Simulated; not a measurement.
# Bands of Ga₂SeS along high-symmetry lines

A single layer of Ga₂SeS with a hexagonal cell, 4.7 Å from its lowest to its highest nuclei, with a = 3.722 Å in the plane. The plot shows bands calculated with the PBE functional (a plane-wave cutoff of 420 eV and 8 × 8 × 1 k-points). Zero is the top of the valence band.

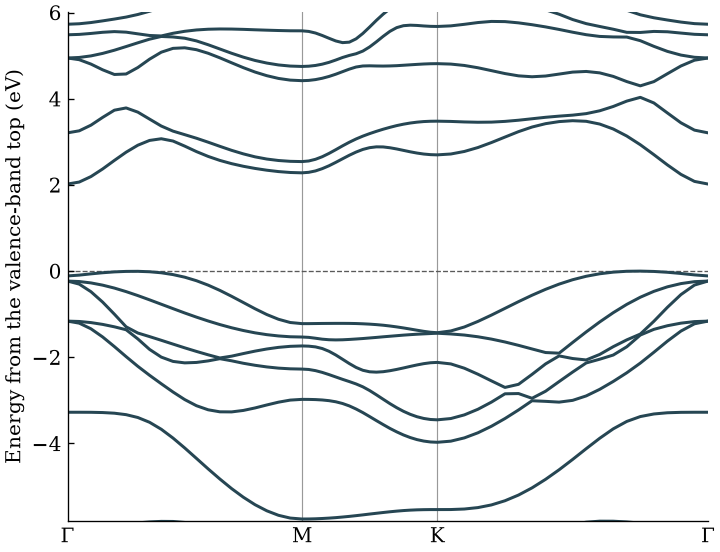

Along this path the valence-band top lies between Γ and K (about 25 % of the way from Γ) and the conduction-band bottom at Γ. That makes an indirect gap of 2.02 eV. Vertical transitions start at 2.13 eV, at Γ. Another maximum, between Γ and M (about 30 % of the way from Γ), lies only 5 meV lower. PBE as a rule gives too small a gap, so the measured one is probably larger. The run leaves out spin–orbit coupling, which splits some of these bands by up to a few tenths of an eV.

```
point  highest filled (eV)  lowest empty (eV)  difference (eV)
    Γ                −0.11               2.02             2.13
    M                −1.22               2.28             3.50
    K                −1.43               2.70             4.13
```

Cost of the run (SCF and bands, PBE, Ga2SeS, 4 atoms, k-mesh 8×8×1, cutoff 420 eV): 3.5 s of wall time on 4 threads of AMD EPYC 9R45 (Zen 5), shared host.
